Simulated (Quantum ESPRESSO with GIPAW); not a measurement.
# 25Mg shielding of MgO under strain

GIPAW runs (PBEsol, plane-wave PAW from pslibrary 1.0.0 recipes, cutoffs 65 and 390 Ry, one 7×7×6 mesh for all shielding runs; Quantum ESPRESSO with GIPAW, a patched development version; no spin-orbit coupling, no macroscopic shape term) on MgO, space group P6_3/mmc before straining. The cell below is strained along the z axis of the cell given, with the other two held, and the atoms keep their fractional coordinates.

```xyz
4
Lattice="3.4864 0.0000 0.0000 -1.7432 3.0193 0.0000 0.0000 0.0000 4.1780" Properties=species:S:1:pos:R:3 pbc="T T T"
Mg    0.0000    2.0129    1.0445
Mg    1.7432    1.0064    3.1335
O     0.0000    2.0129    3.1335
O     1.7432    1.0064    1.0445
```

The cell is a computed entry of the Materials Project; it need not be the form that is stable at ambient conditions.

The bonds are those of Mg (atom 1; MgO5). One row is withheld.

| strain (%) | mean bond (Å) | σ_iso Mg (ppm) | σ_iso O (ppm) | span Mg (ppm) |
| --- | --- | --- | --- | --- |
| -2 | 2.0266 | 507.69 | 183.41 | 28.1 |
| -1.5 | 2.0308 | ? | ? | ? |
| -1 | 2.0350 | 509.01 | 183.89 | 31.8 |
| 0 | 2.0433 | 510.23 | 184.34 | 35.3 |
| +0.5 | 2.0475 | 510.80 | 184.56 | 36.9 |
| +1 | 2.0517 | 511.35 | 184.77 | 38.5 |
| +2 | 2.0600 | 512.38 | 185.18 | 41.5 |

**Task.** Fit σ_iso of Mg against strain, judge whether a straight line is enough, and predict the withheld row at -1.5 %.

1. With n = 6: Σx = 0.500, Σy = 3061.46, Σx² = 10.2500, Σxy = 267.120.

2. Slope b = (nΣxy − ΣxΣy)/(nΣx² − (Σx)²) = 1.18 ppm per %, intercept a = (Σy − bΣx)/n = 510.15 ppm.

3. Residuals (run less line), in the order of the table: -0.10, +0.04, +0.08, +0.07, +0.03, -0.12 ppm. They bend in one sense; the largest is 2.5 % of the range of σ, so a quadratic term is needed: σ = 510.23 + 1.172 x − 0.048 x², with residuals of 0.01 ppm or less.

4. At -1.5 % (inside the fitted range) the line gives 508.38 ppm and the parabola 508.36 ppm.

5. The run gives:

| strain (%) | mean bond (Å) | σ_iso Mg (ppm) | σ_iso O (ppm) | span Mg (ppm) |
| --- | --- | --- | --- | --- |
| -1.5 | 2.0308 | 508.36 | 183.64 | 30.0 |

Prediction less run: the line misses by +0.02 ppm, the parabola hits it to the digits shown. By the parabola, a strain of +1 % changes σ of Mg by +1.12 ppm and one of −1 % by -1.22 ppm; the mean slope is +1.18 ppm per %, or 1.4 ppm for 0.01 Å of mean bond length. The shift moves the opposite way, scaled by the slope of a reference line. Over the table σ of O goes from 183.41 to 185.18 ppm. Zero strain is the database's lattice, not this functional's rest cell, and neither cutoff nor mesh was tested for the slopes. The omitted shape term, common to all sites, changes with strain too. This build of gipaw.x prints that it is not audited and that its numbers are no references by themselves. 25Mg is quadrupolar, so a real line also moves with the field gradient, which is not computed here.

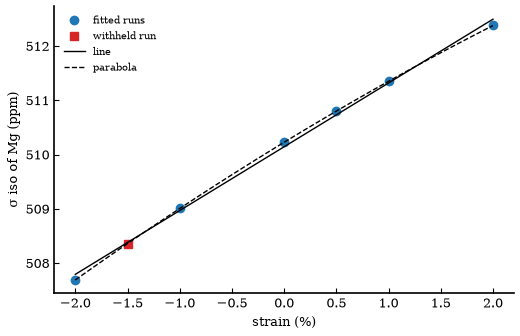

σ_iso of Mg against strain.

Wall times in the study that this comes from, which may hold more runs than are used here (PBEsol, MgO, 4 atoms, k-mesh 7×7×6, cutoff 65 Ry), all on 4 MPI ranks of Arm Neoverse V1, shared host:

| program | run | runs | wall time |
| --- | --- | --- | --- |
| Quantum ESPRESSO's pw.x | SCF | 7 | 21 to 34 s each |
| Quantum ESPRESSO's gipaw.x | NMR shieldings | 7 | 3.4 to 4 min each |

Each time is that of one step. Some steps read the files of earlier runs, which need not all be listed here.

[Banner, clock, file and message-heading lines were taken out of the pw.x and gipaw.x logs.]

[Logs are printed without paths, hosts, clocks, repeated set-up lines and the standing remarks that a program may print on its own settings, such as how far it seeks lower states.]

[Hosts, paths, dates, database ids (printed as entryN), source tags and the programs' standing remarks are cut or masked in the printed files.]

[This study's Quantum ESPRESSO runs used a patched development version (8.0dev).]
